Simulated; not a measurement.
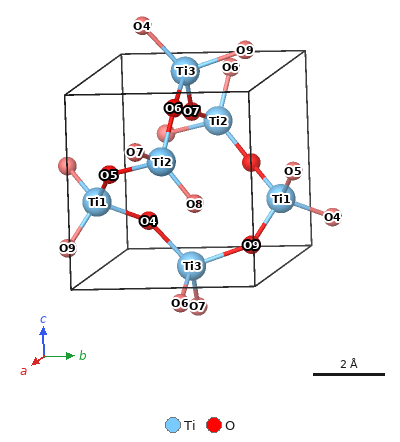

**Figure 1.** The input geometry (ball-and-stick view of the cell of the calculation, seen slightly off an axis; neighbours outside the cell are drawn fainter; atoms are numbered from 1 in the order of the input). An atom can appear more than once, as a periodic image. Near neighbours in the periodic cell (some may lie outside the picture): Ti has 4 O at 1.53 to 1.91 Å; O has 2 Ti at 1.53 to 1.91 Å.

# TiO2: single-point calculation

- system: TiO2 (P1, 9 atoms in the cell)
- method: DFT r2SCAN, scalar-relativistic, plane waves, PAW, no spin polarisation

The structure derives from an entry of the Crystallography Open Database. It belongs to a series of runs on one base structure; here: all atoms moved at random (sigma 0.1 A a component), cell strained at random (sigma 0.05). Figures and captions count atoms from 1; the log counts them from 0 in places.

**The input**
```yaml
crystal:
  lattice:
    - [4.8582237277, -0.1776724414, 0.2344805662]
    - [-2.5829807116, 4.6969507426, -0.219155566]
    - [0.2554851001, -0.1282234345, 5.9080884802]
  atoms:
    - { symbol: Ti, position: [0.4644795183, -0.0124425779, 0.3384003145] }
    - { symbol: Ti, position: [0.0071131024, 0.5150298632, 0.6498545756] }
    - { symbol: Ti, position: [0.5073809705, 0.5037746482, 0.009944114] }
    - { symbol: O, position: [0.4298006672, 0.2544351694, 0.2312847146] }
    - { symbol: O, position: [0.7107651371, 0.1374408126, 0.5289506017] }
    - { symbol: O, position: [0.8468399063, 0.5433694048, 0.8906203283] }
    - { symbol: O, position: [0.2986801605, 0.4665766328, 0.7599508071] }
    - { symbol: O, position: [0.1320659447, 0.7282078372, 0.458094644] }
    - { symbol: O, position: [0.6028745931, 0.8636082095, 0.1328999002] }
basis:
  ecutwfc: 500
kpoints:
  mp_grid: { grid: [6, 6, 4] }
hamiltonian:
  xc: r2scan
scf:
  occupations: { method: gaussian, width: 0.05 }
output:
  forces: true
  stress: true
  eigenvalues: true
  write_density: true
  write_potential: true
  elf: true
  volumetric_format: npy
```

Hardware: 2 threads of Arm Neoverse N1, 24 GiB of memory available, shared host.

Run as:
```bash
dft run input.yaml --threads 2 --pin off --max-ram 5120MiB --backend cpu --events-out ev --progress --plain --runs-dir out
```

**Log**
```
Engine: dft, aarch64-unknown-linux-gnu
Pseudopotentials: kind: paw
Pseudopotential: Ti, paw, valence charge 12, recommended cutoff 500 eV (meta_gga), Ti.paw
Pseudopotential: O, paw, valence charge 6, recommended cutoff 500 eV (meta_gga), O.paw
Functional definition: r2SCAN
  parameter k0 = 0.174
  parameter k1 = 0.065
  parameter a1 = 4.9479
  exchange = r2scan_x(k0 = k0, k1 = k1, a1 = a1)
  correlation = r2scan_c
Crystal: 9 atoms, lattice volume = 131.774 Å³
Basis set: ecut = 500 eV, 3365 PW (Γ), exchange–correlation on 144×160×180 points (64 copies of the dense FFT grid, shifted against one another)
Bands: 45, of which v1, the nominal top of the filled ones, is band 36 counted from 1 (35 counted from 0)
Symmetry: 1 space group operations
Space group: P1 (ITA 1), of the structure as read, at distance tolerance 5.1e-5 Å
k-points: 76 of 144 (time reversal used)
Non-local potential: Ti, projectors of the file, l = 0: 3, l = 1: 2, l = 2: 3, l = 3: 1
Non-local potential: O, projectors of the file, l = 0: 2, l = 1: 2, l = 2: 1
PAW form: soft (Blöchl's): semilocal exchange-correlation on the pseudo side does not see the compensation charge
PAW frozen core: Ti, regenerated for the run's functional (the file was generated under x = pbe(κ = 0.804, μ = 0.2195149727645171), c = pbe(β = 0.06672455060314922))
PAW frozen core: O, regenerated for the run's functional (the file was generated under x = pbe(κ = 0.804, μ = 0.2195149727645171), c = pbe(β = 0.06672455060314922))
PAW one-centre angular grid: Ti, 590 points (default); XC on 160 Gauss nodes
PAW one-centre angular grid: O, 302 points (default); XC on 160 Gauss nodes
Initial density: superposition of atomic densities (neutral atoms: chi_scale 0, normalization atom), corrected by the library's trained network
Initial wavefunctions: pseudopotential atomic-orbital guess
Functional: x = r2scan, c = r2scan; τ floored in thin density (d = 2e-4 eV/Å³)
SCF iter   1: F=—  HF=-10930.882034 eV  |F-HF|=—  |Δ(HF+E_count)|=         —  Δρ=1.89e-2  dr2=4.91e-1  dr2_τ=1.08e0  ethr=1.77e-3  ⟨swp⟩=6.3  Hψ=13403  notcnv=0
preconditioner: auto → Resta (q_TF=auto, 2.467 Å⁻¹)  ε∞=4.4  [insulator: Δε(μ)=4.719 eV  Ē_g=12.212 eV  σ=0.050 eV  W_gap=1.00  n_scr=26 (ndim 8)  ℏωp=22.4 eV  f_vac=0.243  D(μ)=0.00/eV (n_scr^D=0)  ε∞_Penn≈4.4]
SCF iter   2: F=—  HF=-10931.049175 eV  |F-HF|=—  |Δ(HF+E_count)|=   1.67e-1  Δρ=8.68e-3  dr2=5.05e-2  dr2_τ=2.49e-2  ethr=6.82e-4  ⟨swp⟩=3.0  Hψ=6655  notcnv=0  defer=231
SCF iter   3: F=—  HF=-10931.044074 eV  |F-HF|=—  |Δ(HF+E_count)|=   5.10e-3  Δρ=3.23e-3  dr2=8.08e-3  dr2_τ=7.83e-4  ethr=7.01e-5  ⟨swp⟩=2.0  Hψ=5314  notcnv=0  defer=231
SCF iter   4: F=—  HF=-10931.044899 eV  |F-HF|=—  |Δ(HF+E_count)|=   8.25e-4  Δρ=1.15e-3  dr2=1.64e-3  dr2_τ=1.93e-4  ethr=1.12e-5  ⟨swp⟩=2.0  Hψ=4964  notcnv=0  defer=231
SCF iter   5: F=—  HF=-10931.045013 eV  |F-HF|=—  |Δ(HF+E_count)|=   1.15e-4  Δρ=3.48e-4  dr2=2.20e-4  dr2_τ=2.24e-5  ethr=2.28e-6  ⟨swp⟩=2.0  Hψ=4878  notcnv=0  defer=231
SCF iter   6: F=—  HF=-10931.045073 eV  |F-HF|=—  |Δ(HF+E_count)|=   5.97e-5  Δρ=1.49e-4  dr2=3.87e-5  dr2_τ=2.97e-6  ethr=3.06e-7  ⟨swp⟩=2.0  Hψ=4552  notcnv=0  defer=231
SCF iter   7: F=—  HF=-10931.045102 eV  |F-HF|=—  |Δ(HF+E_count)|=   2.85e-5  Δρ=7.48e-5  dr2=7.35e-6  dr2_τ=9.96e-7  ethr=5.37e-8  ⟨swp⟩=2.0  Hψ=5093  notcnv=0  defer=231
SCF iter   8: F=—  HF=-10931.045103 eV  |F-HF|=—  |Δ(HF+E_count)|=   1.50e-6  Δρ=2.42e-5  dr2=7.71e-7  dr2_τ=7.84e-8  ethr=1.02e-8  ⟨swp⟩=2.0  Hψ=4709  notcnv=0  defer=231
SCF iter   9: F=—  HF=-10931.045104 eV  |F-HF|=—  |Δ(HF+E_count)|=   4.74e-7  Δρ=1.33e-5  dr2=2.50e-7  dr2_τ=2.98e-8  ethr=1.07e-9  ⟨swp⟩=2.0  Hψ=4829  notcnv=0  defer=231
SCF iter  10: F=-10931.045104 eV  HF=-10931.045104 eV  |F-HF|=1.31e-8  |Δ(HF+E_count)|=   1.04e-8  Δρ=3.89e-6  dr2=2.15e-8  dr2_τ=1.73e-9  ethr=1.39e-10  ⟨swp⟩=15.5  Hψ=22269  notcnv=0
SCF 1 converged in 10 iterations: F = -10931.045104 eV  dr2 = 2.15e-8
  greatest PAW one-centre occupation: 1.004 electrons in one spin orbital (limit 2), on the Ti atom at site 0 (counted from 0), in its partial waves of l = 1
```

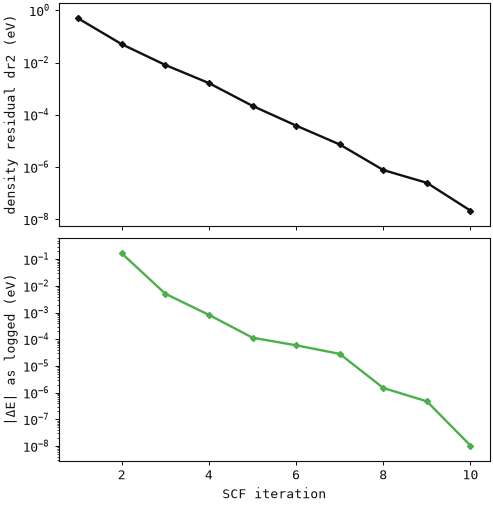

**Figure 2.** Convergence of the self-consistent field: density residual dr2 and size of the energy change against the SCF iteration. The residual falls at every step.

```
SCF converged after 10 iterations
Free energy (F): -10931.045104 eV
Harris-Foulkes:  -10931.045104 eV  (|F-HF|=1.31e-8)
Internal energy: -10931.045104 eV  (E = F + TS)
E sigma→0 (E₀):  -10931.045104 eV
Fermi energy:    5.516912 eV
--- Per-component energies (eV) ---
  E_band       = -964.480981
  E_kinetic    = 1926.634393
  E_local      = -7390.677040  (includes V_loc(G=0)·N_el)
  E_nonlocal   = 301.781532
  E_hartree    = 2972.983125
  E_xc         = -728.363249
  E_vxc        = -1049.525392  (∫ρ·V_xc dr)
  E_paw        = -4137.049974  (= ΣΔE_a)
  E_vpaw       = -770.098671  (= ΣTr[D̂ρ^β])
  E_aug_tail   = 0.006495  (compensation charges beyond the density's cutoff)
  E_vtau       = 71.433390  (kinetic-family band-sum trace: ∫τ·v_τ [+ j·A + Jᵃ·Aᵃ] dr)
  E_ewald      = -3875.408370
  E_core_change = -0.952017  (= ΣΔE_core)
  E_smearing   = -0.000000  (= −TS)
  E_closure    = 0.000000  (closes the sum)
  Σ components = -10931.045104   (vs F -10931.045104, Δ=0.00e0)
--- Forces (eV/Å), atoms counted from 1 ---
  atom   1  Ti    -3.30527256     3.54304523    -2.58582330
  atom   2  Ti     3.93313763   -11.94639668     1.03212972
  atom   3  Ti    -4.29967287     0.16875704     2.26515904
  atom   4  O     -3.51074730     3.64876471    -2.30828734
  atom   5  O      5.61597326     4.29844120     7.44319259
  atom   6  O     -0.87820379     2.49709146     6.46698186
  atom   7  O      2.18923178    -0.66881656     0.37202653
  atom   8  O     -5.52515399     2.56847969    -5.95462052
  atom   9  O      5.78067755    -4.10938745    -6.73077368
  max |Σ_I F_I| component: 3.03e-5 eV/Å
--- Stress (GPa, compression-positive) ---
       43.805849       3.866311     -14.990984
        3.866317      35.124288      -8.623976
      -14.990984      -8.623963      58.063148
  P = ⅓ Tr σ = 45.6644 GPa (456.644 kbar)
--- Band table (eV; the first three rows and the last of 76) ---
  k-point 0: bands = ["-54.1303", "-53.4563", "-52.3162", "-30.1913", "-29.8175", "-29.4190", "-29.3862", "-28.9464", "-28.7036", "-28.4544", "-28.2423", "-27.9645", "-14.6216", "-13.5510", "-13.1593", "-13.0860", "-12.7174", "-12.5616", "-1.2635", "-0.9817", "-0.9287", "-0.3683", "-0.1786", "0.2248", "0.2962", "0.8589", "1.0143", "1.1800", "1.4903", "1.9041", "2.1597", "2.4419", "2.6065", "2.6552", "2.9848", "3.1137", "7.7529", "8.1648", "8.5652", "8.8825", "9.0526", "9.1430", "9.5772", "9.7977", "10.4338"]
  k-point 1: bands = ["-54.1303", "-53.4563", "-52.3162", "-30.1919", "-29.8170", "-29.4185", "-29.3854", "-28.9461", "-28.7040", "-28.4560", "-28.2426", "-27.9641", "-14.5652", "-13.6338", "-13.2324", "-12.9977", "-12.7138", "-12.5562", "-1.2671", "-1.0095", "-0.9211", "-0.3303", "-0.0776", "0.2146", "0.3022", "0.6811", "0.9018", "1.1501", "1.6653", "1.7981", "2.0370", "2.4615", "2.6286", "2.8410", "2.9831", "3.2601", "7.8476", "7.9489", "8.4284", "8.7686", "8.9401", "9.3826", "9.7026", "9.9396", "10.5602"]
  k-point 2: bands = ["-54.1303", "-53.4563", "-52.3162", "-30.1924", "-29.8164", "-29.4180", "-29.3845", "-28.9457", "-28.7045", "-28.4576", "-28.2430", "-27.9638", "-14.4980", "-13.7299", "-13.2571", "-12.9550", "-12.7114", "-12.5499", "-1.2767", "-1.0531", "-0.8765", "-0.2769", "0.0369", "0.2152", "0.2818", "0.4381", "0.9231", "1.0991", "1.6402", "1.7867", "2.0164", "2.5018", "2.5986", "2.9074", "3.1163", "3.3566", "7.6717", "8.0671", "8.3594", "8.5979", "8.7569", "9.4613", "9.9465", "10.5277", "10.6433"]
  k-point 75: bands = ["-54.1301", "-53.4564", "-52.3162", "-30.2062", "-29.7946", "-29.4295", "-29.3898", "-28.9463", "-28.7009", "-28.4514", "-28.2421", "-27.9709", "-14.4775", "-13.6046", "-13.2501", "-12.9683", "-12.7905", "-12.5627", "-1.2968", "-1.0038", "-0.7010", "-0.4123", "0.0196", "0.2542", "0.4758", "0.7643", "1.0281", "1.1270", "1.2653", "1.4604", "1.7016", "2.1740", "2.5532", "2.6714", "2.8100", "3.1924", "8.1879", "8.6818", "8.7321", "9.2865", "9.4058", "9.7687", "9.9031", "10.3095", "10.4781"]
```

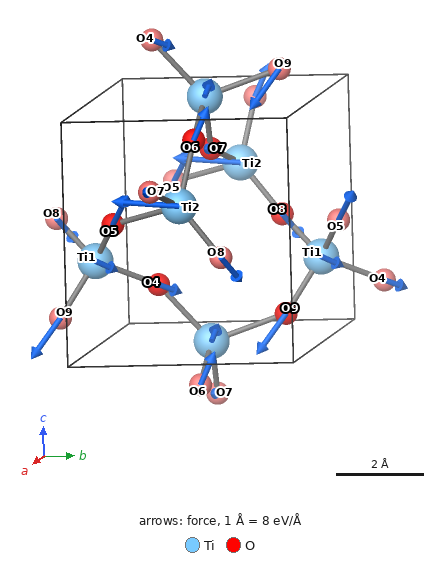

**Figure 3.** Forces on the atoms as blue arrows (ball-and-stick view of the cell of the calculation, seen slightly off an axis; neighbours outside the cell are drawn fainter; atoms are numbered from 1 in the order of the input). The largest act on Ti2 (12.62 eV/Å); O5 (10.27 eV/Å); O9 (9.78 eV/Å); O8 (8.52 eV/Å), among others. The geometry is not a stationary point of this energy.

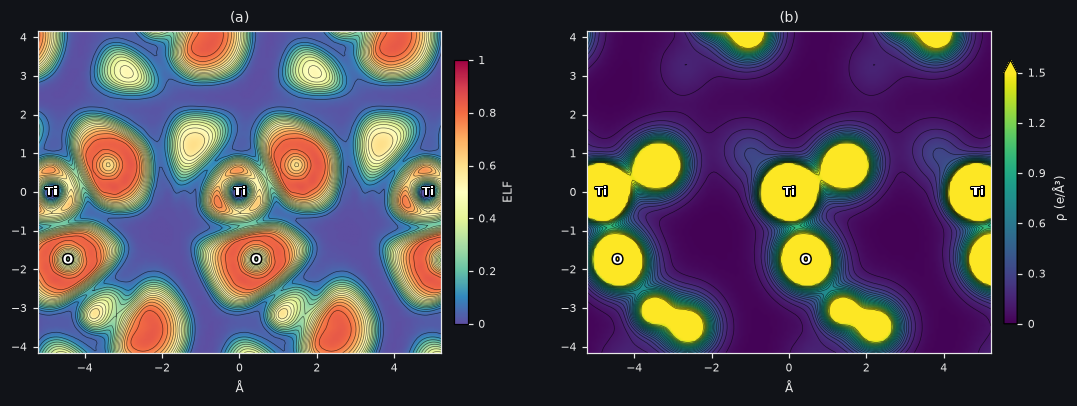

**Figure 4.** (a) ELF; (b) valence pseudo-density on the (011) plane of the conventional cell. The section cuts through Ti and O sites. Away from the nuclei the density in this plane falls to 0.007 e/Å³ at its lowest. The strong features right at Ti lie inside the PAW spheres (semicore, d or f shells) and say nothing about bonding. In a PAW calculation such maps are meaningful between the atoms, not at the nuclei.

**Summary**

| quantity | value |
| --- | --- |
| outcome | converged |
| space group (tolerance 0.01 Å) | P1 (1) |
| electrons treated | 72 |
| free energy | −10931.0451 eV |
| Fermi energy | 5.517 eV |
| gap on the k-point mesh | 4.31 eV |
| pressure | 45.66 GPa |
| largest force (length of the vector) | 12.619 eV/Å |
| wall time | 2.3 min (CPU time 4.6 min) |
| peak memory | 0.82 GiB |

**Notes**

The cell is under a pressure of 46 GPa at this level, so it is not at its equilibrium volume.
